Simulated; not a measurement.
# ThTi₂O₆: geometry relaxation

ThTi₂O₆ (9 atoms in the cell), computed with DFT PBE, scalar-relativistic, plane waves, PAW, no spin polarisation.

The structure derives from an entry of the Crystallography Open Database. It belongs to a series of runs on one base structure; here: volume 13.122 Å³/atom.

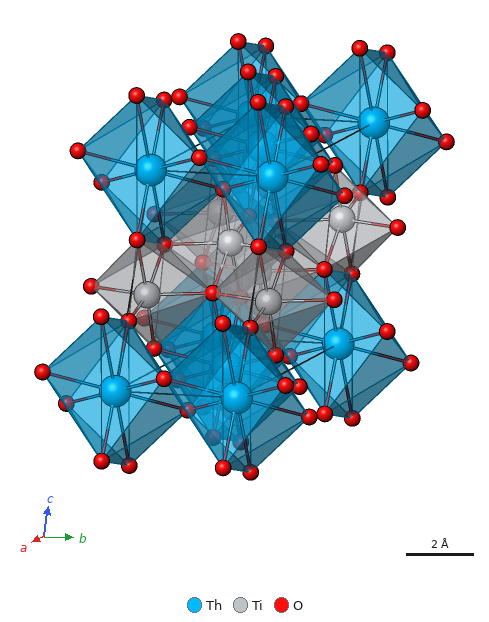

The starting structure (polyhedral view of the cell 2 times as large as that of the calculation, set on its symmetry axes, seen slightly off an axis; polyhedra are completed across the faces of the cell).

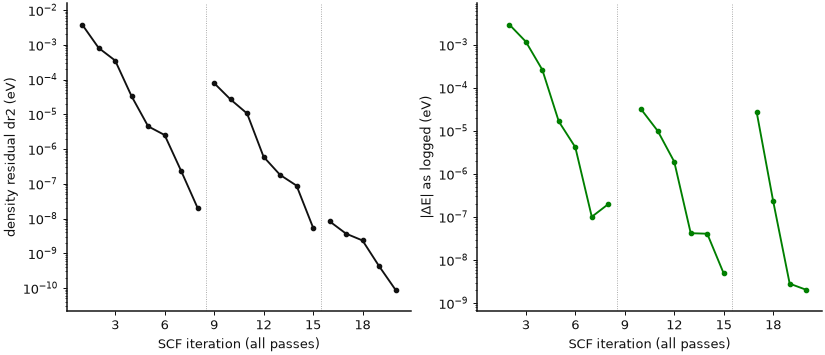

Convergence of the self-consistent field: density residual dr2 and size of the energy change against the SCF iteration. The dotted lines part the SCF passes of the relaxation: geometry steps, rejected trials and re-solves on a re-selected basis. The passes take 8, 7 and 5 iterations.

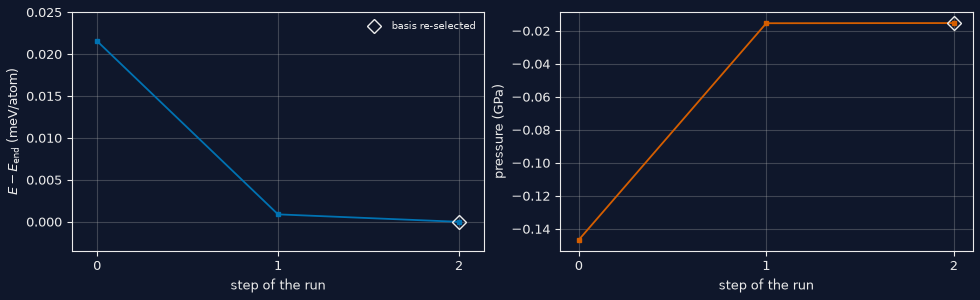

Progress of the relaxation, step by step (the first geometry is step 0 here and step 1 in the log). The largest moves relative to the cell, 0.006 Å, are those of O8 and O9. Largest moves by element: O 0.006 Å, Ti 0.001 Å. Th stays in place. The space group stays C2/m (No. 12). The energy falls by next to nothing (0.0 meV per atom) in 1 geometry step. The largest force component goes from 0.03 to 0.008 eV/Å. Pressure: −0.15 GPa at the start and −0.02 GPa at the end. A last SCF at the same geometry on a re-selected plane-wave basis shifts the energy by next to nothing (0.0 meV per atom). (Atoms are counted from 1 in the order of the input.)

The input and output of the run follow.

**The input**
```yaml
crystal:
  lattice:
    - [4.9721834459, -1.9211975484, -0.0110275901]
    - [4.9721834459, 1.9211975484, -0.0110275901]
    - [-3.4498435927, 0.0, 6.1889187727]
  atoms:
    - { symbol: Th, position: [0.0, 0.0, 0.0] }
    - { symbol: Ti, position: [0.8232697144, 0.8232697144, 0.3924266898] }
    - { symbol: Ti, position: [0.1767302856, 0.1767302856, 0.6075733102] }
    - { symbol: O, position: [0.2786444819, 0.2786444819, 0.4046737611] }
    - { symbol: O, position: [0.7213555181, 0.7213555181, 0.5953262389] }
    - { symbol: O, position: [0.9750526934, 0.9750526934, 0.3104122854] }
    - { symbol: O, position: [0.0249473066, 0.0249473066, 0.6895877146] }
    - { symbol: O, position: [0.6546436792, 0.6546436792, 0.1089390399] }
    - { symbol: O, position: [0.3453563208, 0.3453563208, 0.8910609601] }
basis:
  ecutwfc: 420
  ecutrho_ratio: 4
kpoints:
  mp_grid: { grid: [6, 6, 4] }
hamiltonian:
  xc: pbe
scf:
  occupations: { method: gaussian, width: 0.05 }
output:
  forces: true
  stress: true
  eigenvalues: true
relax:
  f_tol: 0.01
  max_steps: 40
  cell: { stress_tol: 0.1, fix: [volume] }
```

Command:
```bash
dft run input.yaml --threads 8 --pin off --max-ram 12288MiB --backend cpu --events-out ev --progress --plain --runs-dir out
```

**The program's output**
```
Engine: dft, aarch64-unknown-linux-gnu
Pseudopotentials: kind: paw
Pseudopotential: Th, paw, valence charge 12, recommended cutoff 420 eV (normal), Th.paw
Pseudopotential: Ti, paw, valence charge 12, recommended cutoff 420 eV (normal), Ti.paw
Pseudopotential: O, paw, valence charge 6, recommended cutoff 420 eV (normal), O.paw
Functional definition: PBE
  parameter kappa = 0.804
  parameter beta = 0.06672455060314922
  exchange = pbe_x(kappa = kappa, mu = beta*pi^2/3)
  correlation = pbe_c(beta = beta)
Crystal: 9 atoms, lattice volume = 118.094 Å³
Basis set: ecut = 420 eV, 2303 PW (Γ), exchange–correlation on 72×72×96 points (8 copies of the dense FFT grid, shifted against one another)
Bands: 45, of which v1, the nominal top of the filled ones, is band 36 counted from 1 (35 counted from 0)
Symmetry: 4 space group operations
Space group: C2/m (ITA 12), of the structure as read, at distance tolerance 4.9e-5 Å
k-points: 47 of 144
Non-local potential: Th, projectors of the file, l = 0: 3, l = 1: 2, l = 2: 2, l = 3: 3
Non-local potential: Ti, projectors of the file, l = 0: 3, l = 1: 2, l = 2: 3, l = 3: 1
Non-local potential: O, projectors of the file, l = 0: 2, l = 1: 2, l = 2: 1
PAW form: soft (Blöchl's): semilocal exchange-correlation on the pseudo side does not see the compensation charge
PAW one-centre angular grid: Th, 590 points (default); XC on 64 Gauss nodes
PAW one-centre angular grid: Ti, 590 points (default); XC on 64 Gauss nodes
PAW one-centre angular grid: O, 110 points (default); XC on 64 Gauss nodes
Initial density: superposition of atomic densities (neutral atoms: chi_scale 0, normalization atom), corrected by the library's trained network
Initial wavefunctions: pseudopotential atomic-orbital guess
Functional: x = pbe(κ = 0.804, μ = 0.2195149727645171), c = pbe(β = 0.06672455060314922)
SCF iter   1: F=—  HF=-21652.771095 eV  |F-HF|=—  |Δ(HF+E_count)|=         —  Δρ=2.79e-3  dr2=3.84e-3  ethr=1.77e-3  ⟨swp⟩=5.1  Hψ=8355  notcnv=0
preconditioner: auto → Resta (q_TF=auto, 2.512 Å⁻¹)  ε∞=6.3  [insulator: Δε(μ)=3.029 eV  Ē_g=10.895 eV  σ=0.050 eV  W_gap=1.00  n_scr=32 (ndim 8)  ℏωp=25.1 eV  f_vac=0.085  D(μ)=0.00/eV (n_scr^D=0)  ε∞_Penn≈6.3]
SCF iter   2: F=—  HF=-21652.774035 eV  |F-HF|=—  |Δ(HF+E_count)|=   2.94e-3  Δρ=1.49e-3  dr2=8.15e-4  ethr=5.33e-6  ⟨swp⟩=2.1  Hψ=4203  notcnv=0  defer=36
SCF iter   3: F=—  HF=-21652.775218 eV  |F-HF|=—  |Δ(HF+E_count)|=   1.18e-3  Δρ=7.63e-4  dr2=3.54e-4  ethr=1.13e-6  ⟨swp⟩=2.9  Hψ=3571  notcnv=0  defer=36
SCF iter   4: F=—  HF=-21652.775481 eV  |F-HF|=—  |Δ(HF+E_count)|=   2.62e-4  Δρ=1.85e-4  dr2=3.30e-5  ethr=4.92e-7  ⟨swp⟩=2.0  Hψ=2818  notcnv=0  defer=36
SCF iter   5: F=—  HF=-21652.775464 eV  |F-HF|=—  |Δ(HF+E_count)|=   1.65e-5  Δρ=5.83e-5  dr2=4.52e-6  ethr=4.59e-8  ⟨swp⟩=2.0  Hψ=2962  notcnv=0  defer=36
SCF iter   6: F=—  HF=-21652.775468 eV  |F-HF|=—  |Δ(HF+E_count)|=   4.17e-6  Δρ=4.44e-5  dr2=2.54e-6  ethr=6.28e-9  ⟨swp⟩=2.0  Hψ=3208  notcnv=0  defer=36
SCF iter   7: F=—  HF=-21652.775468 eV  |F-HF|=—  |Δ(HF+E_count)|=   1.01e-7  Δρ=1.18e-5  dr2=2.36e-7  ethr=3.53e-9  ⟨swp⟩=2.0  Hψ=2837  notcnv=0  defer=36
SCF iter   8: F=-21652.775469 eV  HF=-21652.775469 eV  |F-HF|=8.59e-9  |Δ(HF+E_count)|=   1.99e-7  Δρ=3.87e-6  dr2=2.02e-8  ethr=1.39e-10  ⟨swp⟩=11.3  Hψ=8991  notcnv=0
SCF 1 converged in 8 iterations: F = -21652.775469 eV  dr2 = 2.02e-8
  greatest PAW one-centre occupation: 0.999 electrons in one spin orbital (limit 2), on the Ti atom at site 2 (counted from 0), in its partial waves of l = 0
relax step   1: F+E_penalty+E_count = -21652.77546859 eV  Δ(F+E_penalty+E_count) = +0.000e0 eV  max|allowed force component| = 3.005e-2 eV/Å  Δτ_max = 0.0000 Å  P = -0.147 GPa  Ω = 118.094 Å³  fix = [volume]  reactions: volume -0.147 GPa  (8 SCF iters, dr2 threshold 1.00e-7 eV, accepted)
Initial density: handed on by an earlier stage of this run
Initial wavefunctions: those handed on with the density
iter 1 solved again at ethr=1.09e-7 eV; its pass at ethr=3.10e-3 eV (dr2=7.83e-5 eV) is discarded
SCF iter   1: F=—  HF=-21652.775698 eV  |F-HF|=—  |Δ(HF+E_count)|=         —  Δρ=2.90e-4  dr2=7.94e-5  ethr=1.09e-7  ⟨swp⟩=3.0  Hψ=10494  notcnv=0
preconditioner: auto → Resta (q_TF=auto, 2.512 Å⁻¹)  ε∞=6.3  [insulator: Δε(μ)=3.048 eV  Ē_g=10.908 eV  σ=0.050 eV  W_gap=1.00  n_scr=32 (ndim 8)  ℏωp=25.1 eV  f_vac=0.087  D(μ)=0.00/eV (n_scr^D=0)  ε∞_Penn≈6.3]
SCF iter   2: F=—  HF=-21652.775667 eV  |F-HF|=—  |Δ(HF+E_count)|=   3.14e-5  Δρ=1.58e-4  dr2=2.68e-5  ethr=1.09e-7  ⟨swp⟩=2.2  Hψ=3084  notcnv=0
SCF iter   3: F=—  HF=-21652.775657 eV  |F-HF|=—  |Δ(HF+E_count)|=   9.94e-6  Δρ=9.74e-5  dr2=1.06e-5  ethr=3.72e-8  ⟨swp⟩=2.0  Hψ=2986  notcnv=0
SCF iter   4: F=—  HF=-21652.775655 eV  |F-HF|=—  |Δ(HF+E_count)|=   1.92e-6  Δρ=2.02e-5  dr2=6.01e-7  ethr=1.48e-8  ⟨swp⟩=2.0  Hψ=3210  notcnv=0
SCF iter   5: F=—  HF=-21652.775655 eV  |F-HF|=—  |Δ(HF+E_count)|=   4.20e-8  Δρ=1.16e-5  dr2=1.81e-7  ethr=8.34e-10  ⟨swp⟩=2.0  Hψ=2912  notcnv=0
SCF iter   6: F=—  HF=-21652.775655 eV  |F-HF|=—  |Δ(HF+E_count)|=   4.09e-8  Δρ=8.54e-6  dr2=8.87e-8  ethr=7.84e-11  ⟨swp⟩=7.1  Hψ=8240  notcnv=0
SCF iter   7: F=-21652.775655 eV  HF=-21652.775655 eV  |F-HF|=6.00e-9  |Δ(HF+E_count)|=   4.88e-9  Δρ=1.85e-6  dr2=5.52e-9  ethr=7.84e-11  ⟨swp⟩=4.0  Hψ=6768  notcnv=0
SCF 2 converged in 7 iterations: F = -21652.775655 eV  dr2 = 5.52e-9
relax step   2: F+E_penalty+E_count = -21652.77565498 eV  Δ(F+E_penalty+E_count) = -1.864e-4 eV  max|allowed force component| = 8.027e-3 eV/Å  Δτ_max = 0.0057 Å  P = -0.015 GPa  Ω = 118.094 Å³  energy of the carried Pulay correction = +5.990e-16 eV  fix = [volume]  reactions: volume -0.015 GPa  (7 SCF iters, dr2 threshold 5.64e-8 eV, accepted)
Initial wavefunctions: pseudopotential atomic-orbital guess (no wavefunctions were taken with the density)
iter 1 solved again at ethr=1.53e-8 eV; its pass at ethr=3.10e-3 eV (dr2=1.10e-5 eV) is discarded
SCF iter   1: F=—  HF=-21652.775690 eV  |F-HF|=—  |Δ(HF+E_count)|=         —  Δρ=7.25e-6  dr2=8.35e-9  ethr=1.53e-8  ⟨swp⟩=5.6  Hψ=15971  notcnv=0
preconditioner: auto → Resta (q_TF=auto, 2.512 Å⁻¹)  ε∞=6.3  [insulator: Δε(μ)=3.048 eV  Ē_g=10.909 eV  σ=0.050 eV  W_gap=1.00  n_scr=32 (ndim 8)  ℏωp=25.1 eV  f_vac=0.087  D(μ)=0.00/eV (n_scr^D=0)  ε∞_Penn≈6.3]
SCF iter   2: F=—  HF=-21652.775663 eV  |F-HF|=—  |Δ(HF+E_count)|=   2.70e-5  Δρ=3.78e-6  dr2=3.68e-9  ethr=1.16e-11  ⟨swp⟩=3.4  Hψ=5371  notcnv=0
SCF iter   3: F=—  HF=-21652.775663 eV  |F-HF|=—  |Δ(HF+E_count)|=   2.32e-7  Δρ=1.32e-6  dr2=2.34e-9  ethr=5.11e-12  ⟨swp⟩=2.0  Hψ=3354  notcnv=0
SCF iter   4: F=—  HF=-21652.775663 eV  |F-HF|=—  |Δ(HF+E_count)|=   2.83e-9  Δρ=7.59e-7  dr2=4.30e-10  ethr=3.26e-12  ⟨swp⟩=2.0  Hψ=2957  notcnv=0
SCF iter   5: F=-21652.775663 eV  HF=-21652.775663 eV  |F-HF|=2.01e-9  |Δ(HF+E_count)|=   2.04e-9  Δρ=4.33e-7  dr2=8.91e-11  ethr=1.00e-12  ⟨swp⟩=7.6  Hψ=7556  notcnv=0
SCF 3 converged in 5 iterations: F = -21652.775663 eV  dr2 = 8.91e-11
relax step   3: F+E_penalty+E_count = -21652.77566301 eV  Δ(F+E_penalty+E_count) = -8.025e-6 eV  max|allowed force component| = 8.014e-3 eV/Å  Δτ_max = 0.0000 Å  P = -0.015 GPa  Ω = 118.094 Å³  fix = [volume]  reactions: volume -0.015 GPa  stress off target by 2.35e-2 GPa on what of the cell is left free  SCF on the basis re-selected at this cell (its energy is not comparable with the rows above)  (5 SCF iters)
basis re-selected at this cell: Δ(F+E_penalty+E_count) = -8.025e-6 eV, ΔP = +0.000 GPa vs the last step (what re-selecting the basis moved, of the pressure what is left beyond the Pulay correction that the steps carried, after the strain that the cell walked since its last selection, with what the two solves' SCF thresholds leave and, on support functions, any second-order correction that the steps lacked; it is no measure of the basis error at this ecutwfc). This SCF's stress stands 2.35e-2 GPa from its target on what of the cell is left free (relax.cell.stress_tol is 1.00e-1 GPa) and its largest allowed force component is 8.01e-3 eV/Å (relax.f_tol is 1.00e-2 eV/Å): within both
SCF converged after 5 iterations
Free energy (F): -21652.775663 eV
Harris-Foulkes:  -21652.775663 eV  (|F-HF|=2.01e-9)
Internal energy: -21652.775663 eV  (E = F + TS)
E sigma→0 (E₀):  -21652.775663 eV
Fermi energy:    9.647989 eV
--- Per-component energies (eV) ---
  E_band       = -452.966084
  E_kinetic    = 1825.272207
  E_local      = -5001.976406  (includes V_loc(G=0)·N_el)
  E_nonlocal   = 451.077142
  E_hartree    = 1929.055193
  E_xc         = -1030.845832
  E_vxc        = -991.674323  (∫ρ·V_xc dr)
  E_paw        = -15086.610788  (= ΣΔE_a)
  E_vpaw       = -593.789820  (= ΣTr[D̂ρ^β])
  E_aug_tail   = 0.014937  (compensation charges beyond the density's cutoff)
  E_ewald      = -4738.762115
  E_smearing   = -0.000000  (= −TS)
  E_closure    = 0.000000  (closes the sum)
  Σ components = -21652.775663   (vs F -21652.775663, Δ=0.00e0)
--- Forces (eV/Å), atoms counted from 1 ---
  atom   1  Th    -0.00000000     0.00000000     0.00000000
  atom   2  Ti     0.00428026    -0.00000000    -0.00058294
  atom   3  Ti    -0.00428026     0.00000000     0.00058294
  atom   4  O     -0.00084215    -0.00000000     0.00361068
  atom   5  O      0.00084215     0.00000000    -0.00361068
  atom   6  O     -0.00801441    -0.00000000    -0.00143588
  atom   7  O      0.00801441     0.00000000     0.00143588
  atom   8  O      0.00384234    -0.00000000     0.00336074
  atom   9  O     -0.00384234     0.00000000    -0.00336074
  max |Σ_I F_I| component: 1.73e-18 eV/Å
--- Stress (GPa, compression-positive) ---
       -0.036205      -0.000000       0.008065
       -0.000000       0.004092      -0.000000
        0.008065      -0.000000      -0.013645
  P = ⅓ Tr σ = -0.0153 GPa (-0.153 kbar)
--- Band table (eV; the first three rows and the last of 47) ---
  k-point 0: bands = ["-47.9609", "-47.9327", "-28.2893", "-24.3622", "-24.2154", "-24.2068", "-24.1951", "-24.1562", "-24.1375", "-9.2098", "-8.9734", "-8.9630", "-8.0413", "-7.9257", "-7.8690", "-6.2839", "-5.0623", "-4.6341", "4.1894", "4.3706", "4.3906", "4.8896", "5.0655", "5.1754", "5.3337", "5.5812", "6.3053", "6.5610", "6.6076", "6.8762", "7.2650", "7.3086", "7.4717", "7.5284", "7.8433", "8.0937", "11.3462", "11.4535", "11.8287", "12.0886", "12.4840", "12.4928", "13.2988", "13.4955", "13.5515"]
  k-point 1: bands = ["-47.9609", "-47.9327", "-28.2896", "-24.3624", "-24.2155", "-24.2057", "-24.1951", "-24.1562", "-24.1374", "-9.4600", "-9.0794", "-8.4662", "-8.1328", "-7.9103", "-7.8633", "-6.2836", "-5.1793", "-4.6185", "4.2952", "4.4897", "4.5503", "4.6251", "4.9723", "5.1400", "5.4899", "5.8140", "6.2943", "6.3022", "6.6661", "6.9851", "7.1439", "7.3446", "7.4559", "7.4939", "7.7538", "7.8803", "11.2718", "11.5516", "11.8983", "12.0712", "12.4639", "12.4924", "13.3597", "13.4232", "13.6931"]
  k-point 2: bands = ["-47.9609", "-47.9327", "-28.2899", "-24.3626", "-24.2156", "-24.2045", "-24.1951", "-24.1562", "-24.1373", "-9.6203", "-9.0064", "-8.2900", "-8.1899", "-7.9003", "-7.8192", "-6.2833", "-5.3240", "-4.5898", "4.1907", "4.6284", "4.7201", "4.8264", "4.8794", "5.0226", "5.6863", "5.7585", "6.2342", "6.2810", "6.7379", "6.9191", "7.0863", "7.3291", "7.3325", "7.4448", "7.5272", "7.9480", "11.2291", "11.6160", "11.9940", "12.0254", "12.4447", "12.4900", "13.4365", "13.4497", "13.7271"]
  k-point 46: bands = ["-47.9476", "-47.9461", "-28.2887", "-24.3287", "-24.2773", "-24.2058", "-24.1684", "-24.1491", "-24.1456", "-9.3742", "-9.0639", "-8.6958", "-8.0160", "-7.8659", "-7.8482", "-6.2901", "-5.3239", "-4.5808", "4.2585", "4.3894", "4.4475", "5.0427", "5.2544", "5.5980", "5.7396", "6.2745", "6.3038", "6.4232", "6.4363", "6.4864", "6.8952", "7.0169", "7.0311", "7.4223", "7.7923", "7.8477", "11.1714", "11.5669", "11.9638", "12.0151", "12.3673", "12.5625", "13.4597", "13.4607", "13.5476"]
--- Relaxed structure (2 steps of the walk, 2 accepted, 1 SCFs on fresh bases) ---
  F+E_penalty+E_count = -21652.77566301 eV   max|allowed force component| = 8.014e-3 eV/Å   (the final SCF, on the basis selected at the relaxed cell)
  cell:  # Å, volume = 118.0937 Å³
    - [4.973376274714764, -1.9204997594493909, -0.011145090945525073]
    - [4.973376274714764, 1.9204997594493909, -0.011145090945525073]
    - [-3.4508155925270603, 7.596494095382353e-20, 6.189763434395593]
  atoms:
    - { symbol: Th, position: [5.4088193666293274e-21, 5.408819366629322e-21, 1.559122400419869e-20] }
    - { symbol: Ti, position: [0.8233471070445786, 0.8233471070445786, 0.3926194166645947] }
    - { symbol: Ti, position: [0.17665289295542128, 0.17665289295542128, 0.6073805833354051] }
    - { symbol: O, position: [0.2785799634352879, 0.2785799634352879, 0.4047076369888199] }
    - { symbol: O, position: [0.7214200365647119, 0.7214200365647119, 0.5952923630111799] }
    - { symbol: O, position: [0.9749474393086628, 0.9749474393086628, 0.31044154069508023] }
    - { symbol: O, position: [0.025052560691337322, 0.025052560691337322, 0.6895584593049197] }
    - { symbol: O, position: [0.6544587025985424, 0.6544587025985424, 0.10957718427165099] }
    - { symbol: O, position: [0.34554129740145767, 0.34554129740145767, 0.890422815728349] }
```

**Trajectory as extended XYZ (Å, eV, eV/Å), 3 frames, from step=1 to step=3**
```
9
Lattice="4.9722 -1.9212 -0.0110 4.9722 1.9212 -0.0110 -3.4498 0.0000 6.1889" Properties=species:S:1:pos:R:3:forces:R:3 step=1 energy=-21652.77547 pressure_GPa=-0.15
Th    0.0000    0.0000    0.0000    0.0000   0.0000   0.0000
Ti    6.8331    0.0000    2.4105    0.0115   0.0000  -0.0116
Ti   -0.3386    0.0000    3.7563   -0.0115   0.0000   0.0116
O     1.3749    0.0000    2.4983   -0.0089   0.0000   0.0021
O     5.1196    0.0000    3.6685    0.0089   0.0000  -0.0021
O     8.6254    0.0000    1.8996   -0.0179   0.0000   0.0168
O    -2.1309    0.0000    4.2673    0.0179   0.0000  -0.0168
O     6.1342    0.0000    0.6598   -0.0102   0.0000   0.0300
O     0.3603    0.0000    5.5071    0.0102   0.0000  -0.0300
9
Lattice="4.9734 -1.9205 -0.0111 4.9734 1.9205 -0.0111 -3.4508 0.0000 6.1898" Properties=species:S:1:pos:R:3:forces:R:3 step=2 energy=-21652.77566 pressure_GPa=-0.02
Th    0.0000    0.0000    0.0000    0.0000   0.0000   0.0000
Ti    6.8348    0.0000    2.4119    0.0043   0.0000  -0.0006
Ti   -0.3388    0.0000    3.7556   -0.0043   0.0000   0.0006
O     1.3744    0.0000    2.4988   -0.0008   0.0000   0.0036
O     5.1215    0.0000    3.6686    0.0008   0.0000  -0.0036
O     8.6263    0.0000    1.8998   -0.0080   0.0000  -0.0014
O    -2.1303    0.0000    4.2676    0.0080   0.0000   0.0014
O     6.1316    0.0000    0.6637    0.0038   0.0000   0.0034
O     0.3643    0.0000    5.5038   -0.0038   0.0000  -0.0034
9
Lattice="4.9734 -1.9205 -0.0111 4.9734 1.9205 -0.0111 -3.4508 0.0000 6.1898" Properties=species:S:1:pos:R:3:forces:R:3 step=3 energy=-21652.77566 pressure_GPa=-0.02
Th    0.0000    0.0000    0.0000    0.0000   0.0000   0.0000
Ti    6.8348    0.0000    2.4119    0.0043   0.0000  -0.0006
Ti   -0.3388    0.0000    3.7556   -0.0043   0.0000   0.0006
O     1.3744    0.0000    2.4988   -0.0008   0.0000   0.0036
O     5.1215    0.0000    3.6686    0.0008   0.0000  -0.0036
O     8.6263    0.0000    1.8998   -0.0080   0.0000  -0.0014
O    -2.1303    0.0000    4.2676    0.0080   0.0000   0.0014
O     6.1316    0.0000    0.6637    0.0038   0.0000   0.0034
O     0.3643    0.0000    5.5038   -0.0038   0.0000  -0.0034
```

**Summary**

```json
{"quantity": "outcome", "value": "converged"}
{"quantity": "space group (tolerance 0.01 Å)", "value": "C2/m (12)"}
{"quantity": "electrons treated", "value": "72"}
{"quantity": "free energy", "value": "−21652.7757 eV"}
{"quantity": "Fermi energy", "value": "9.648 eV"}
{"quantity": "gap on the k-point mesh", "value": "3.05 eV"}
{"quantity": "pressure", "value": "−0.02 GPa"}
{"quantity": "final volume", "value": "118.09 Å³"}
{"quantity": "largest force (length of the vector) at the end", "value": "0.008 eV/Å"}
{"quantity": "final cell", "value": "a = 5.331 Å, b = 5.331 Å, c = 7.087 Å, α = 117.13°, β = 117.13°, γ = 42.23°"}
{"quantity": "hardware", "value": "8 threads of an Arm (aarch64) CPU, shared host"}
{"quantity": "wall time", "value": "6.4 s (CPU time 47 s)"}
{"quantity": "peak memory", "value": "0.74 GiB"}
```

**Notes**

Spin–orbit coupling is left out, which matters for Th.
